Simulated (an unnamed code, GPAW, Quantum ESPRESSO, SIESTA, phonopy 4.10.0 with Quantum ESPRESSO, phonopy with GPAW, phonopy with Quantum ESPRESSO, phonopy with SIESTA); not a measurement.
# Mg2Ge (Fm-3m): modes at Γ in several programs

Is this structure of Mg2Ge (Fm-3m) stable at the zone centre, and do the programs agree?

Calculated with Quantum ESPRESSO 7.5; DFT LDA, scalar-relativistic, plane waves, JTH PAW pseudopotentials (first level).

The database entry behind the starting cell differs from later determinations by our own check (0.1 to 0.3 % short, probably kX units), so it need not match the best structure at ambient conditions.

### Step 1. The structure

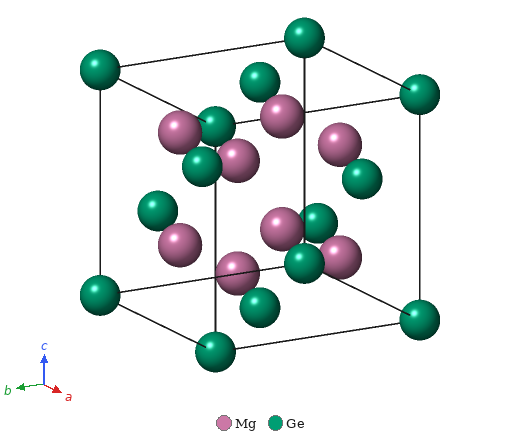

The cell as given, from a free direction (magnesium pink, germanium teal). This picture shows the conventional cell, with its axes. Some periodic images of atoms are drawn too.

### Step 2. A probe with smearing

A cheap run with smearing and empty bands tells whether the crystal has a gap, which sets the smearing width and the k meshes later on.

This step: DFT LDA, scalar-relativistic, plane waves, PAW; PAW set soft_1 (unnamed code).

File input.yaml:

```yaml
crystal:
  lattice:
    - [0.0, 3.189, 3.189]
    - [3.189, 0.0, 3.189]
    - [3.189, 3.189, 0.0]
  atoms:
    - { symbol: Mg, position: [0.25, 0.25, 0.25] }
    - { symbol: Mg, position: [0.75, 0.75, 0.75] }
    - { symbol: Ge, position: [0.0, 0.0, 0.0] }
kpoints:
  mp_grid: { grid: [6, 6, 6] }
hamiltonian:
  xc: lda
  pseudopotentials: { kind: paw, paw: { folder: soft_1 }, xc_functional: pbe }
scf:
  occupations: { method: gaussian, width: 0.1 }
output:
  forces: true
  stress: true
  eigenvalues: true
```

Started as:

```bash
$ dft run input.yaml --threads 4 --pin off --max-ram 9216MiB --backend cpu --events-out ev --progress --plain --runs-dir out
```

Numbers of over 12 decimals in the logs are rounded to 6 here.

Output:

```text
Engine: dft, x86_64-unknown-linux-gnu
Pseudopotentials: kind: paw
Pseudopotential: Mg, paw, valence charge 10, recommended cutoff 420 eV (normal), soft_1/Mg.paw
Pseudopotential: Ge, paw, valence charge 14, recommended cutoff 420 eV (normal), soft_1/Ge.paw
Functional definition: SPW92
  exchange = slater_x
  correlation = pw_c
Crystal: 3 atoms, lattice volume = 64.862 Å³
Basis set: ecut = 420 eV, 1243 PW (Γ)
Bands: 21, of which v1, the nominal top of the filled ones, is band 17 counted from 1 (16 counted from 0)
Symmetry: 48 space group operations
Space group: Fm-3m (ITA 225), of the structure as read, at distance tolerance 4.0e-5 Å
k-points: 16 of 216
Non-local potential: Mg, projectors of the file, l = 0: 3, l = 1: 2, l = 2: 1
Non-local potential: Ge, projectors of the file, l = 0: 2, l = 1: 2, l = 2: 3, l = 3: 1
PAW form: soft (Blöchl's): semilocal exchange-correlation on the pseudo side does not see the compensation charge
[...]
E_core_change = 2.209285  (= ΣΔE_core)
  E_smearing   = -0.001020  (= −TS)
  E_closure    = -0.000000  (closes the sum)
  Σ components = -8019.824926   (vs F -8019.824926, Δ=0.00e0)
--- Forces (eV/Å), atoms counted from 1 ---
  atom   1  Mg     0.00000000     0.00000000    -0.00000000
  atom   2  Mg     0.00000000    -0.00000000    -0.00000000
  atom   3  Ge    -0.00000000     0.00000000     0.00000000
  max |Σ_I F_I| component: 1.67e-16 eV/Å
--- Stress (GPa, compression-positive) ---
       -2.313504       0.000000      -0.000000
       -0.000000      -2.313504      -0.000000
       -0.000000      -0.000000      -2.313504
  P = ⅓ Tr σ = -2.3135 GPa (-23.135 kbar)
--- Band table (eV; the first three rows and the last of 16) ---
  k-point 0: bands = [... 13 lower, -3.1282, 6.6630, 6.6630, 6.6630, 7.5720, 9.4595, 9.4595, 9.4595]
  k-point 1: bands = [... 13 lower, -2.9014, 4.7192, 6.4101, 6.4101, 8.1882, 9.8659, 9.8659, 10.3459]
  k-point 2: bands = [... 13 lower, -2.3203, 2.7155, 6.0601, 6.0601, 7.7547, 9.6869, 9.6869, 11.7119]
  k-point 15: bands = [... 13 lower, -1.4275, 2.5013, 3.5935, 4.0971, 8.3763, 8.9018, 11.6230, 12.0508]
[key lines of the parts left out:]
SCF converged after 7 iterations
Free energy (F): -8019.824926 eV
Fermi energy:    6.728582 eV
```

It took 1.8 s on 4 threads of Intel Xeon at 2.50GHz (Skylake/Cascade Lake), shared host; peak memory 0.33 GiB.

Worked out from the results:

```
pressure          : -2.314 GPa
volume per atom   : 21.62 Å³
gap on the k-mesh : 0.1311 eV
```

A gap of 0.13 eV on this mesh is too small to trust, so smearing is kept; the start stands at -2.3 GPa.

### Step 3. Relaxing the cell, Quantum ESPRESSO LDA

A level has its own equilibrium cell, which is sought here; levels that aren't relaxed below take the first one's cell. Plane waves with JTH PAW potentials: the basis doesn't move with the atoms and converges with the cutoff.

This step: DFT LDA, scalar-relativistic, plane waves, JTH PAW pseudopotentials (Quantum ESPRESSO 7.5).

File relax.py:

```python
import os
import numpy as np
from ase.io import read, write
from ase.calculators.espresso import Espresso, EspressoProfile
from ase.constraints import FixSymmetry
from ase.optimize import BFGS
from ase.filters import FrechetCellFilter

def calculator(label):
    return Espresso(profile=EspressoProfile(command='mpirun -n 4 pw.x -nk 4', pseudo_dir=os.path.abspath('pseudo')), directory=label,
                    pseudopotentials={'Mg': 'Mg.upf', 'Ge': 'Ge.upf'}, kpts=(10, 10, 10),
                    input_data=dict(ecutwfc=68.0, ecutrho=340.0, occupations='smearing', smearing='fd', degauss=0.00735, conv_thr=1e-10,
                                    mixing_beta=0.7, electron_maxstep=200, tprnfor=True, tstress=True))

atoms = read('POSCAR')
atoms.set_constraint(FixSymmetry(atoms, symprec=1e-3))
atoms.calc = calculator('relax')
opt = BFGS(FrechetCellFilter(atoms), trajectory='relax.traj')
if not opt.run(fmax=0.002, steps=80):
    raise RuntimeError('relaxation not converged')
print('cell', atoms.cell.cellpar().round(4), 'volume per atom', round(atoms.get_volume() / len(atoms), 4))
```

File POSCAR:

```
Mg Ge
 1.0000000000000000
     0.0000000000000000    3.1890000000000001    3.1890000000000001
     3.1890000000000001    0.0000000000000000    3.1890000000000001
     3.1890000000000001    3.1890000000000001    0.0000000000000000
 Mg  Ge 
   2   1
Direct
  0.2500000000000000  0.2500000000000000  0.2500000000000000
  0.7500000000000000  0.7500000000000000  0.7500000000000000
  0.0000000000000000  0.0000000000000000 -0.0000000000000000
```

Started as:

```bash
$ python relax.py
```

Output:

```text
[clock times left out]
Step          Energy          fmax
BFGS:    0    -8018.011886        0.290663
BFGS:    1    -8018.015325        0.262850
BFGS:    2    -8018.030230        0.011880
BFGS:    3    -8018.030256        0.001219
cell [ 4.4477  4.4477  4.4477 60.     60.     60.    ] volume per atom 20.7378
```

Step by step:

```csv
step,energy less that of the first step (eV),volume (Å³)
1,0.0000,64.86
2,-0.0034,64.59
3,-0.0183,62.11
4,-0.0184,62.21
```

```csv
"conventional cell, symmetrised",before,after,change
a (Å),6.378,6.290,-1.4 %
b (Å),6.378,6.290,-1.4 %
c (Å),6.378,6.290,-1.4 %
volume (Å³/atom),21.62,20.74,-4.1 %
```

The relaxed structure:

```
CELL_PARAMETERS angstrom
0.00000 3.14498 3.14498
3.14498 0.00000 3.14498
3.14498 3.14498 0.00000
ATOMIC_POSITIONS crystal
Mg 0.25000 0.25000 0.25000
Mg 0.75000 0.75000 0.75000
Ge 0.00000 0.00000 0.00000
```

Numbers from this step:

* volume per atom: 20.74 Å³

The cutoff is raised for this step, since the stress converges more slowly than the forces and a low one would shrink the cell.

### Step 4. Displaced cells, Quantum ESPRESSO LDA (own cell)

At the zone centre all cells move alike, so single atoms of the unit cell are moved, by 0.02 Å along the few directions that symmetry leaves unlike.

File forces.py:

```python
import os
import numpy as np
from ase.io import read, write
from ase.calculators.espresso import Espresso, EspressoProfile
from glob import glob

def calculator(label):
    return Espresso(profile=EspressoProfile(command='mpirun -n 4 pw.x -nk 4', pseudo_dir=os.path.abspath('pseudo')), directory=label,
                    pseudopotentials={'Mg': 'Mg.upf', 'Ge': 'Ge.upf'}, kpts=(10, 10, 10),
                    input_data=dict(ecutwfc=50.0, ecutrho=250.0, occupations='smearing', smearing='fd', degauss=0.00735, conv_thr=1e-10,
                                    mixing_beta=0.7, electron_maxstep=200, tprnfor=True, tstress=False))

forces = []
for name in sorted(glob('POSCAR-*')):
    atoms = read(name, format='vasp')
    atoms.calc = calculator(name.replace('POSCAR', 'disp'))
    forces.append(atoms.get_forces())
    print(name, 'energy', round(atoms.get_potential_energy(), 6), 'eV  largest force', round(float(abs(forces[-1]).max()), 5), 'eV/A', flush=True)
np.save('forces.npy', np.array(forces))
```

File POSCAR:

```
Mg Ge
 1.0000000000000000
     0.0000000000000000    3.1449831000000015    3.1449831000000015
     3.1449831000000015    0.0000000000000000    3.1449831000000015
     3.1449831000000015    3.1449831000000010    0.0000000000000000
 Mg  Ge 
   2   1
Direct
  0.2500000000000000  0.2500000000000001  0.2500000000000000
  0.7500000000000000  0.7500000000000001  0.7499999999999999
  0.0000000000000000  0.0000000000000000 -0.0000000000000000
```

File displace.py:

```python
import phonopy
from phonopy.interface.calculator import read_crystal_structure, write_supercells_with_displacements

cell, info = read_crystal_structure('POSCAR', interface_mode='vasp')
ph = phonopy.Phonopy(cell, supercell_matrix=[1, 1, 1], primitive_matrix='P')
ph.generate_displacements(distance=0.02)
write_supercells_with_displacements('vasp', ph.supercell, ph.supercells_with_displacements)
ph.save('phonopy_disp.yaml')
print(len(ph.supercells_with_displacements), 'displaced supercells of', len(ph.supercell), 'atoms')
```

Started as:

```bash
$ python displace.py
$ python forces.py
```

Output:

```text
POSCAR-001 energy -8018.019385 eV  largest force 0.06097 eV/A
POSCAR-002 energy -8018.019189 eV  largest force 0.07484 eV/A
```

The largest force components lie between 0.061 and 0.075 eV/Å. The forces are taken at 50 Ry, well under the cutoff of the relaxation, so they carry a larger basis error.

### Step 5. Force constants by phonopy, Quantum ESPRESSO LDA (own cell)

Forces over shifts give the constants, symmetry fills in the rest, and the drift of the forces is removed so that the acoustic modes vanish at Γ.

File phonons.py:

```python
import numpy as np
import phonopy

ph = phonopy.load('phonopy_disp.yaml', produce_fc=False, is_nac=False)
f = np.load('forces.npy')
ph.forces = f - f.mean(axis=1, keepdims=True)
ph.produce_force_constants()
ph.symmetrize_force_constants()
ph.run_qpoints([[0, 0, 0]])
print('THz', np.round(ph.qpoints.frequencies[0], 3))
ph.set_irreps([0, 0, 0], degeneracy_tolerance=0.05)
ph.show_irreps()
```

Started as:

```bash
$ python phonons.py
```

Output:

```text
THz [0.    0.    0.    6.663 6.663 6.663 7.754 7.754 7.754]

-------------------------------
  Irreducible representations
-------------------------------
q-point: [0. 0. 0.]
Point group: m-3m
Point group at q-point: m-3m

Original rotation matrices:

     1         2         3         4         5         6
 --------  --------  --------  --------  --------  --------
  1  0  0  -1  0  0   1  1  1  -1 -1 -1   0  1  0   0 -1  0
  0  1  0   0 -1  0   0  0 -1   0  0  1   1  0  0  -1  0  0
  0  0  1   0  0 -1  -1  0  0   1  0  0  -1 -1 -1   1  1  1

     7         8         9        10        11        12
 --------  --------  --------  --------  --------  --------
  0  0 -1   0  0  1  -1 -1 -1   1  1  1   0 -1  0   0  1  0
  1  1  1  -1 -1 -1   0  0  1   0  0 -1  -1  0  0   1  0  0
  0 -1  0   0  1  0   0  1  0   0 -1  0   0  0 -1   0  0  1

    13        14        15        16        17        18
 --------  --------  --------  --------  --------  --------
  0  0  1   0  0 -1  -1  0  0   1  0  0   0  0  1   0  0 -1
 -1 -1 -1   1  1  1   0 -1  0   0  1  0   1  0  0  -1  0  0
  1  0  0  -1  0  0   1  1  1  -1 -1 -1   0  1  0   0 -1  0

    19        20        21        22        23        24
 --------  --------  --------  --------  --------  --------
 -1  0  0   1  0  0  -1 -1 -1   1  1  1   0 -1  0   0  1  0
  1  1  1  -1 -1 -1   0  1  0   0 -1  0   0  0 -1   0  0  1
  0  0 -1   0  0  1   1  0  0  -1  0  0   1  1  1  -1 -1 -1

    25        26        27        28        29        30
 --------  --------  --------  --------  --------  --------
  0  1  0   0 -1  0   0  0 -1   0  0  1   1  0  0  -1  0  0
 -1 -1 -1   1  1  1   0 -1  0   0  1  0   0  0  1   0  0 -1
  0  0  1   0  0 -1  -1  0  0   1  0  0  -1 -1 -1   1  1  1

    31        32        33        34        35        36
 --------  --------  --------  --------  --------  --------
  1  1  1  -1 -1 -1   0  1  0   0 -1  0   0  0 -1   0  0  1
[...]
37        38        39        40        41        42
 --------  --------  --------  --------  --------  --------
[...]
43        44        45        46        47        48
 --------  --------  --------  --------  --------  --------
[...]
Transformation matrix:

 0.000  0.500  0.500
 0.500  0.000  0.500
 0.500  0.500  0.000

Rotation matrices after transformation matrix:

     E         i        C4        S4       C4^2       sgh
 --------  --------  --------  --------  --------  --------
[...]
C4        S4       C4^2       sgh       C2        sgd
 --------  --------  --------  --------  --------  --------
[...]
C4^2       sgh       C2        sgd       C3        S6
 --------  --------  --------  --------  --------  --------
[...]
C2        sgd       C3        S6        C4        S4
 --------  --------  --------  --------  --------  --------
[...]
C3        S6        C2        sgd       C3        S6
 --------  --------  --------  --------  --------  --------
[...]
C4        S4        C3        S6        C4        S4
 --------  --------  --------  --------  --------  --------
[...]
0  1  0   0 -1  0   0  0  1   0  0 -1   0  0  1   0  0 -1
  1  0  0  -1  0  0   1  0  0  -1  0  0   0 -1  0   0  1  0

    C3        S6        C2        sgd       C3        S6
 --------  --------  --------  --------  --------  --------
  0 -1  0   0  1  0  -1  0  0   1  0  0   0 -1  0   0  1  0
  0  0  1   0  0 -1   0  0  1   0  0 -1   0  0 -1   0  0  1
 -1  0  0   1  0  0   0  1  0   0 -1  0   1  0  0  -1  0  0

    C2        sgd       C3        S6        C4        S4
 --------  --------  --------  --------  --------  --------
 -1  0  0   1  0  0   0  1  0   0 -1  0   1  0  0  -1  0  0
  0  0 -1   0  0  1   0  0 -1   0  0  1   0  0 -1   0  0  1
  0 -1  0   0  1  0  -1  0  0   1  0  0   0  1  0   0 -1  0

Character table:

  1 (  -0.000): T1u
    ( 3,   0.0) ( 3, 180.0) ( 1,   0.0) ( 1, 180.0) ( 1, 180.0) ( 1,   0.0)
    ( 1,   0.0) ( 1, 180.0) ( 1, 180.0) ( 1,   0.0) ( 1, 180.0) ( 1,   0.0)
    ( 1, 180.0) ( 1,   0.0) ( 1, 180.0) ( 1,   0.0) ( 0,   0.0) ( 0,   0.0)
    ( 1, 180.0) ( 1,   0.0) ( 0,   0.0) ( 0,   0.0) ( 1,   0.0) ( 1, 180.0)
    ( 0,   0.0) ( 0,   0.0) ( 1, 180.0) ( 1,   0.0) ( 0,   0.0) ( 0,   0.0)
    ( 1,   0.0) ( 1, 180.0) ( 0,   0.0) ( 0,   0.0) ( 1,   0.0) ( 1, 180.0)
    ( 0,   0.0) ( 0,   0.0) ( 1, 180.0) ( 1,   0.0) ( 0,   0.0) ( 0,   0.0)
    ( 1, 180.0) ( 1,   0.0) ( 0,   0.0) ( 0,   0.0) ( 1,   0.0) ( 1, 180.0)

  4 (   6.663): T1u
    ( 3,   0.0) ( 3, 180.0) ( 1,   0.0) ( 1, 180.0) ( 1, 180.0) ( 1,   0.0)
    ( 1,   0.0) ( 1, 180.0) ( 1, 180.0) ( 1,   0.0) ( 1, 180.0) ( 1,   0.0)
    ( 1, 180.0) ( 1,   0.0) ( 1, 180.0) ( 1,   0.0) ( 0,   0.0) ( 0,   0.0)
    ( 1, 180.0) ( 1,   0.0) ( 0,   0.0) ( 0,   0.0) ( 1,   0.0) ( 1, 180.0)
    ( 0,   0.0) ( 0,   0.0) ( 1, 180.0) ( 1,   0.0) ( 0,   0.0) ( 0,   0.0)
    ( 1,   0.0) ( 1, 180.0) ( 0,   0.0) ( 0,   0.0) ( 1,   0.0) ( 1, 180.0)
    ( 0,   0.0) ( 0,   0.0) ( 1, 180.0) ( 1,   0.0) ( 0,   0.0) ( 0,   0.0)
    ( 1, 180.0) ( 1,   0.0) ( 0,   0.0) ( 0,   0.0) ( 1,   0.0) ( 1, 180.0)

  7 (   7.754): T2g
    ( 3,   0.0) ( 3,   0.0) ( 1, 180.0) ( 1, 180.0) ( 1, 180.0) ( 1, 180.0)
    ( 1, 180.0) ( 1, 180.0) ( 1, 180.0) ( 1, 180.0) ( 1,   0.0) ( 1,   0.0)
    ( 1, 180.0) ( 1, 180.0) ( 1,   0.0) ( 1,   0.0) ( 0,   0.0) ( 0,   0.0)
    ( 1,   0.0) ( 1,   0.0) ( 0,   0.0) ( 0,   0.0) ( 1, 180.0) ( 1, 180.0)
    ( 0,   0.0) ( 0,   0.0) ( 1,   0.0) ( 1,   0.0) ( 0,   0.0) ( 0,   0.0)
    ( 1, 180.0) ( 1, 180.0) ( 0,   0.0) ( 0,   0.0) ( 1, 180.0) ( 1, 180.0)
    ( 0,   0.0) ( 0,   0.0) ( 1,   0.0) ( 1,   0.0) ( 0,   0.0) ( 0,   0.0)
    ( 1,   0.0) ( 1,   0.0) ( 0,   0.0) ( 0,   0.0) ( 1, 180.0) ( 1, 180.0)
```

Numbers from this step:

| Quantity | Value |
| --- | --- |
| highest optical zone-centre mode (no LO-TO term) | 258.6 cm⁻¹ |
| lowest optical zone-centre mode | 222.3 cm⁻¹ |

No LO-TO term; unit eigenvectors of the mass-weighted matrix. Modes at Γ, with each element's share of the kinetic energy:

```csv
mode,frequency (cm⁻¹),symmetry,Mg %,Ge %
1,0.0,T1u,40,60
2,0.0,T1u,40,60
3,0.0,T1u,40,60
4,222.3,T1u,60,40
5,222.3,T1u,60,40
6,222.3,T1u,60,40
7,258.6,T2g,100,0
8,258.6,T2g,100,0
9,258.6,T2g,100,0
```

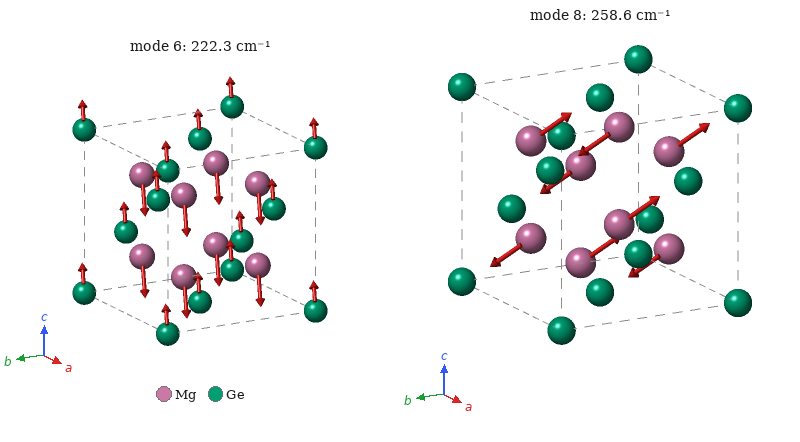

Displacement patterns of modes 6 and 8 at Γ; arrows are exaggerated. Some periodic images of atoms are drawn too.

The lowest optical mode at Γ lies at 222 cm⁻¹.

### Step 6. Relaxing the cell, GPAW LDA

A level has its own equilibrium cell, which is sought here; levels that aren't relaxed below take the first one's cell. Plane waves don't move with the atoms and converge with the cutoff; the PAW setups add fixed atomic parts.

This step: DFT LDA, scalar-relativistic, plane waves, GPAW PAW setups (GPAW 26.7.0).

File relax.py:

```python
import os
import numpy as np
from ase.io import read, write
from gpaw import GPAW, PW, FermiDirac
from ase.constraints import FixSymmetry
from ase.optimize import BFGS
from ase.filters import FrechetCellFilter

def calculator(label):
    return GPAW(mode=PW(850), xc='LDA', kpts={'size': (10, 10, 10), 'gamma': True}, occupations=FermiDirac(0.1),
                convergence={'forces': 1e-4, 'density': 1e-7}, maxiter=200, txt=label + '.txt')

atoms = read('POSCAR')
atoms.set_constraint(FixSymmetry(atoms, symprec=1e-3))
atoms.calc = calculator('relax')
opt = BFGS(FrechetCellFilter(atoms), trajectory='relax.traj')
if not opt.run(fmax=0.002, steps=80):
    raise RuntimeError('relaxation not converged')
print('cell', atoms.cell.cellpar().round(4), 'volume per atom', round(atoms.get_volume() / len(atoms), 4))
```

POSCAR is that of step 4.

Started as:

```bash
$ mpirun -n 4 gpaw python relax.py
```

Output:

```text
[clock times left out]
Step          Energy          fmax
BFGS:    0       -9.919271        0.016047
BFGS:    1       -9.919281        0.014366
BFGS:    2       -9.919327        0.000040
cell [ 4.4509  4.4509  4.4509 60.     60.     60.    ] volume per atom 20.7833
cell [ 4.4509  4.4509  4.4509 60.     60.     60.    ] volume per atom 20.7833
cell [ 4.4509  4.4509  4.4509 60.     60.     60.    ] volume per atom 20.7833
cell [ 4.4509  4.4509  4.4509 60.     60.     60.    ] volume per atom 20.7833
```

Little changed from the start: no atom moved by 0.005 Å and no cell edge by 0.1 %.

Worked out from the results:

| Item | Value |
| --- | --- |
| volume per atom | 20.78 Å³ |

Its volume is 0.2 % above that of the first level. The cutoff is raised for this step, since the stress converges more slowly than the forces and a low one would shrink the cell.

### Step 7. Displaced cells, GPAW LDA (own cell)

File forces.py:

```python
import os
import numpy as np
from ase.io import read, write
from gpaw import GPAW, PW, FermiDirac
from glob import glob
from ase.parallel import parprint, world

def calculator(label):
    return GPAW(mode=PW(650), xc='LDA', kpts={'size': (10, 10, 10), 'gamma': True}, occupations=FermiDirac(0.1),
                convergence={'forces': 1e-4, 'density': 1e-7}, maxiter=200, txt=label + '.txt')

forces = []
for name in sorted(glob('POSCAR-*')):
    atoms = read(name, format='vasp')
    atoms.calc = calculator(name.replace('POSCAR', 'disp'))
    forces.append(atoms.get_forces())
    parprint(name, 'energy', round(atoms.get_potential_energy(), 6), 'eV  largest force', round(float(abs(forces[-1]).max()), 5), 'eV/A', flush=True)
if world.rank == 0:
    np.save('forces.npy', np.array(forces))
```

File POSCAR:

```
Mg Ge
 1.0000000000000000
     0.0000000000000000    3.1472786999999998    3.1472786999999998
     3.1472787000000011    0.0000000000000000    3.1472787000000007
     3.1472787000000011    3.1472786999999998    0.0000000000000000
 Mg  Ge 
   2   1
Direct
  0.2500000000000000  0.2500000000000000  0.2500000000000000
  0.7500000000000001  0.7500000000000001  0.7499999999999999
  0.0000000000000000  0.0000000000000000 -0.0000000000000000
```

displace.py is that of step 4.

Started as:

```bash
$ python displace.py
$ mpirun -n 4 gpaw python forces.py
```

Output:

```text
POSCAR-001 energy -9.913877 eV  largest force 0.06043 eV/A
POSCAR-002 energy -9.913686 eV  largest force 0.07433 eV/A
```

Numbers from this step:

```yaml
net_force_left_over_by_displaced_cell: 0, 0 eV/Å
```

The largest force components lie between 0.060 and 0.074 eV/Å. The forces are taken at 650 eV, well under the cutoff of the relaxation, so they carry a larger basis error.

[end of part 1 of 2]

[Host names and launcher messages were left out of these logs when they were recorded.]

[Logs are printed without paths, hosts, clocks, repeated set-up lines and the standing remarks that a program may print on its own settings, such as how far it seeks lower states.]

[Hosts, paths, dates, database ids (printed as entryN), source tags and the programs' standing remarks are cut or masked in the printed files.]
